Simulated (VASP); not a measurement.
# Gap, carriers and strain in GaAs, part 3 of 7

The runs below take GaAs at its given cell and follow the band edges through several levels. The start is a cell from a database of measured crystal structures.

VASP 6.6.1, plane waves and PAW; the level of theory is named at each step.

Still holding for the runs below: LASPH is switched on together with spin-orbit coupling, so the change from the scalar run holds both.

So far, least gap on mesh and path (eV): step 3 (bands on a dense mesh, PBEsol) 0.455; step 5 (bands with spin-orbit coupling, PBEsol, spin-orbit coupling) 0.346.

### 6. Effective masses with spin-orbit coupling

Level of this step: PBEsol, spin-orbit coupling; plane waves and PAW (Ga_d, As) (VASP).

The masses are taken again with the coupling, at the edges of the step before.

INCAR

```
SYSTEM = GaAs
PREC = Accurate
ENCUT = 400
EDIFF = 1E-08
NELM = 100
ISMEAR = 0
SIGMA = 0.02
LREAL = .FALSE.
ALGO = Normal
GGA = PS
LNONCOLLINEAR = .TRUE.
MAGMOM = 0 0 0 0 0 0
NBANDS = 30
GGA_COMPAT = .FALSE.
LASPH = .TRUE.
LSORBIT = .TRUE.
LORBIT = 11
LWAVE = .FALSE.
LCHARG = .FALSE.
KPAR = 4
```

POSCAR

```
GaAs
1.0
    0.0000000000      2.8268500000      2.8268500000
    2.8268500000      0.0000000000      2.8268500000
    2.8268500000      2.8268500000      0.0000000000
Ga As
1 1
Direct
    0.0000000000      0.0000000000      0.0000000000
    0.7500000000      0.7500000000      0.7500000000
```

KPOINTS

```
Automatic mesh
0
Gamma
8 8 8
0 0 0
```

KPOINTS_OPT

```
points round the band edges
26
Reciprocal
  0.0000000000   0.0000000000   0.0000000000 1
  0.0000000000   0.0000000000   0.0000000000 1
 -0.0000000000  -0.0035992572  -0.0035992572 1
  0.0000000000   0.0035992572   0.0035992572 1
 -0.0035992572   0.0000000000  -0.0035992572 1
  0.0035992572   0.0000000000   0.0035992572 1
 -0.0035992572  -0.0035992572   0.0000000000 1
  0.0035992572   0.0035992572  -0.0000000000 1
 -0.0000000000  -0.0134972145  -0.0134972145 1
  0.0000000000   0.0134972145   0.0134972145 1
 -0.0134972145   0.0000000000  -0.0134972145 1
  0.0134972145   0.0000000000   0.0134972145 1
 -0.0134972145  -0.0134972145   0.0000000000 1
  0.0134972145   0.0134972145  -0.0000000000 1
 -0.0000000000  -0.0035992572  -0.0035992572 1
  0.0000000000   0.0035992572   0.0035992572 1
 -0.0035992572   0.0000000000  -0.0035992572 1
  0.0035992572   0.0000000000   0.0035992572 1
 -0.0035992572  -0.0035992572   0.0000000000 1
  0.0035992572   0.0035992572  -0.0000000000 1
 -0.0000000000  -0.0134972145  -0.0134972145 1
  0.0000000000   0.0134972145   0.0134972145 1
 -0.0134972145   0.0000000000  -0.0134972145 1
  0.0134972145   0.0000000000   0.0134972145 1
 -0.0134972145  -0.0134972145   0.0000000000 1
  0.0134972145   0.0134972145  -0.0000000000 1
```

PAW data sets: Ga_d and As (PBE family, release 64).

Run with:

```sh
$ mpirun -np 4 vasp_ncl
```

The log of the run:

```text
[... set-up lines as in an earlier step ...]
 entering main loop
       N       E                     dE             d eps       ncg     rms          rms(c)
[... 11 cycles as in an earlier step ...]
DAV:  12    -0.910371078493E+01   -0.97760E-05   -0.13170E-05  2832   0.269E-02    0.467E-03
DAV:  13    -0.910371080472E+01   -0.19792E-07   -0.41839E-07  3050   0.743E-03    0.385E-03
DAV:  14    -0.910371085111E+01   -0.46386E-07   -0.19938E-07  2944   0.457E-03    0.527E-04
DAV:  15    -0.910371082527E+01    0.25838E-07   -0.26523E-08  3140   0.346E-03    0.276E-04
DAV:  16    -0.910371082800E+01   -0.27317E-08   -0.32272E-09  1722   0.912E-04
   1 F= -.91037108E+01 E0= -.91037108E+01  d E =-.128186E-14  mag=    -0.0000     0.0000    -0.0000
 Start KPOINTS_OPT (optional k-point list driver)
k-point batch [1-26\26]
       N       E                     dE             ncg
DAV:   1     0.656069038173E+03    0.52513E+03     1684
DAV:   2    -0.224252546148E+04   -0.28986E+04     1626
DAV:   3    -0.265843597771E+04   -0.41591E+03     1916
DAV:   4    -0.267409883755E+04   -0.15663E+02     1772
DAV:   5    -0.267438766659E+04   -0.28883E+00     1818
DAV:   6    -0.267440034309E+04   -0.12677E-01     2252
DAV:   7    -0.267440058393E+04   -0.24083E-03     1894
DAV:   8    -0.267440058733E+04   -0.34014E-05     2276
DAV:   9    -0.267440058735E+04   -0.26956E-07     1380
DAV:  10    -0.267440058736E+04   -0.10273E-08     1242
```

Elapsed: 62 s, on 4 MPI ranks of AMD EPYC 7R43, shared host; peak memory 1.1 GiB.

Parts of OUTCAR (step 6):

```text
   NELECT =      18.0000    total number of electrons

 E-fermi :   4.0132

 k-point     1 :       0.0000    0.0000    0.0000
  band No.  band energies     occupation
    ...
     14       3.5840      1.00000
     15       3.9147      1.00000
     16       3.9147      1.00000
     17       3.9147      1.00000
     18       3.9147      1.00000
     19       4.2615      0.00000
     20       4.2615      0.00000
     21       7.3694      0.00000
     22       7.3694      0.00000
     23       7.5550      0.00000
    ...

  Total        0.0380653      0.0380653      0.0380653      0.0000000      0.0000000      0.0000000
  in kB        1.3498998      1.3498998      1.3498998      0.0000000      0.0000000      0.0000000
  external PRESSURE =       1.3498998 kB  Pullay stress =       0.0000000 kB

  FREE ENERGIE OF THE ION-ELECTRON SYSTEM (eV)
  ---------------------------------------------------
  free  energy   TOTEN  =        -9.1037108280 eV

  energy  without entropy=       -9.1037108280  energy(sigma->0) =       -9.10371083

 Spin-Orbit-Coupling matrix elements
 Ion:    1  E_soc:     -0.0120170
 Ion:    2  E_soc:     -0.0239055

 magnetization (y)
# of ion       s       p       d       tot
------------------------------------------
    1        0.000  -0.000   0.000  -0.000
    2        0.000   0.000   0.000   0.000
--------------------------------------------------
tot          0.000  -0.000   0.000  -0.000

 magnetization (z)
# of ion       s       p       d       tot
------------------------------------------
    1        0.000  -0.000   0.000  -0.000
    2       -0.000   0.000  -0.000   0.000
--------------------------------------------------
tot          0.000   0.000  -0.000   0.000

[... 11 parts as in an earlier step ...]

[... 8 further parts left out ...]
```

Numbers from this step:

| Quantity | Value |
| --- | --- |
| SCF cycles | 16 |
| Fermi energy | 4.013 eV |
| pressure | 0.1350 GPa |

The spin moment in the PAW sphere vanishes on all atoms.

On-site spin-orbit energy by atom:

| atom | on-site spin-orbit energy (eV) |
| --- | --- |
| Ga1 | -0.0120 |
| As2 | -0.0239 |

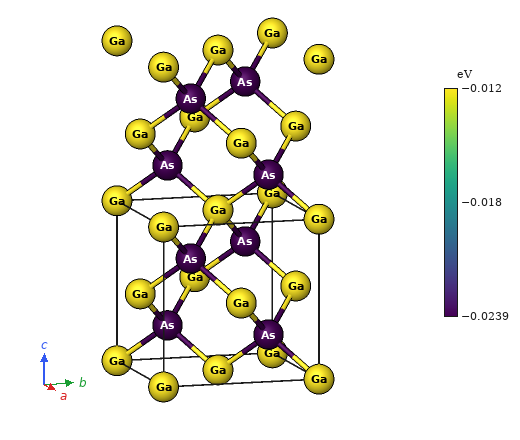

Atoms coloured by on-site spin-orbit energy. Bonds to atoms that aren't drawn are left out. 1×1×2 conventional cells are drawn. Some periodic images of atoms are drawn too.

Central differences; holes have negative curvature. Effective masses along the Cartesian axes:

| edge | band from the gap | direction | step (Å⁻¹) | mass (electron masses) |
| --- | --- | --- | --- | --- |
| VBM | -1 | x | 0.008 | -0.3174 |
| VBM | -2 | x | 0.008 | -0.3174 |
| VBM | -3 | x | 0.008 | -0.02971 |
| VBM | -4 | x | 0.008 | -0.02971 |
| VBM | -1 | y | 0.008 | -0.3174 |
| VBM | -2 | y | 0.008 | -0.3174 |
| VBM | -3 | y | 0.008 | -0.02971 |
| VBM | -4 | y | 0.008 | -0.02971 |
| VBM | -1 | z | 0.008 | -0.3174 |
| VBM | -2 | z | 0.008 | -0.3174 |
| VBM | -3 | z | 0.008 | -0.02971 |
| VBM | -4 | z | 0.008 | -0.02971 |
| VBM | -1 | x | 0.03 | -0.3187 |
| VBM | -2 | x | 0.03 | -0.3187 |
| VBM | -3 | x | 0.03 | -0.0406 |
| VBM | -4 | x | 0.03 | -0.0406 |
| VBM | -1 | y | 0.03 | -0.3187 |
| VBM | -2 | y | 0.03 | -0.3187 |
| VBM | -3 | y | 0.03 | -0.0406 |
| VBM | -4 | y | 0.03 | -0.0406 |
| VBM | -1 | z | 0.03 | -0.3187 |
| VBM | -2 | z | 0.03 | -0.3187 |
| VBM | -3 | z | 0.03 | -0.0406 |
| VBM | -4 | z | 0.03 | -0.0406 |
| CBM | 1 | x | 0.008 | 0.02444 |
| CBM | 2 | x | 0.008 | 0.02444 |
| CBM | 1 | y | 0.008 | 0.02444 |
| CBM | 2 | y | 0.008 | 0.02444 |
| CBM | 1 | z | 0.008 | 0.02444 |
| CBM | 2 | z | 0.008 | 0.02444 |
| CBM | 1 | x | 0.03 | 0.03074 |
| CBM | 2 | x | 0.03 | 0.03074 |
| CBM | 1 | y | 0.03 | 0.03074 |
| CBM | 2 | y | 0.03 | 0.03074 |
| CBM | 1 | z | 0.03 | 0.03074 |
| CBM | 2 | z | 0.03 | 0.03074 |

[end of part 3 of 7]

[Lines on the potential files, build, host, timing and source positions are cut from VASP's logs without a mark.]

[Logs are printed without paths, hosts, clocks, repeated set-up lines and the standing remarks that a program may print on its own settings, such as how far it seeks lower states.]

[Hosts, paths, dates, database ids (printed as entryN), source tags and the programs' standing remarks are cut or masked in the printed files.]

[In band tables of VASP the shares of atoms and orbitals are scaled to a sum of 1 inside the atoms' spheres.]
